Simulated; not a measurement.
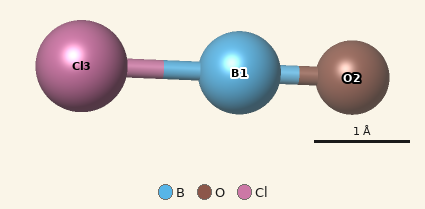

Figure 1. The structure (ball-and-stick view, seen at a tilt; atoms are numbered from 1 in the order of the input). Bond lengths as drawn: B–Cl 1.68 Å and B–O 1.20 Å.

Single-point calculation of BClO

The run: single-point calculation of BClO. Method and program: RKS PBE-QIDH (frozen core)/def2-TZVPP.

The geometry comes from this level: PBE0-D4/def2-TZVP.

Input file
```yaml
crystal:
  periodic: [false, false, false]
  atoms:
    - {symbol: B, position_ang: [-0.693545, -1.297854, 1.132289]}
    - {symbol: O, position_ang: [-1.563033, -0.664052, 1.671814]}
    - {symbol: Cl, position_ang: [0.520381, -2.182730, 0.379037]}
basis:
  gaussian: {orbitals: def2-TZVPP}
hamiltonian: {xc: {name: PBE-QIDH}}
```

Run on 4 threads of AMD EPYC, 180 GiB of memory available, shared host.

Launch command:
```bash
dft run in.yaml --threads 4 --pin off --events-out ev --progress --plain --max-ram 9574MiB
```

Log
```
Functional definition: PBE-QIDH
  name "PBE-QIDH"
  cite "Brémond, Sancho-García, Pérez-Jiménez & Adamo, J. Chem. Phys. 141, 031101 (2014) doi:10.1063/1.4890314"
  cite "Perdew, Burke & Ernzerhof, Phys. Rev. Lett. 77, 3865 (1996) doi:10.1103/PhysRevLett.77.3865"
  parameter a = 3^(-1/3)
  parameter c = 1/3
  exchange = (1 - a)*pbe_x + a*exact_x
  correlation = (1 - c)*pbe_c + c*(mp2_os + mp2_ss)
656 factors; integrals over basis functions are off by at most 1.3e-3 eV
mean field evaluation 1: about -15230.0276 eV, gradient 4.8e1 eV
mean field evaluation 2: about -15230.0282 eV, gradient 4.8e1 eV
mean field evaluation 4: about -15234.2465 eV, gradient 2.7e0 eV
mean field evaluation 8: about -15234.2716 eV, gradient 7.5e-2 eV
mean field evaluation 16: about -15234.2716 eV, gradient 4.8e-6 eV
mean field -15234.27163516 eV, -559.8491564320 hartree, gradient 4.8e-6 eV, S^2 0.000000; 0 other end points of the search recorded, 0 dependent functions left out
7 core orbitals not correlated: weight in the atoms' cores, before any rotation towards them, 1.000 or more for the frozen orbitals, at most 0.000 for the correlated occupied ones
reference -15234.27164476 eV, -559.8491567845 hartree; 8, 8 occupied and 89, 89 virtual orbitals, 656 factors
second order -15.67874185 eV of doubles, -0.00000000 eV of singles
Total energy: -15239.49789204 eV, -560.0412178297 hartree
```

Results in brief

- outcome: converged
- total energy: −15239.4979 eV
- mean-field energy: −15234.2716 eV
- SCF solution under orbital rotations: stable
- wall time: 1.4 s (CPU time 4.5 s)
- peak memory: 0.46 GiB
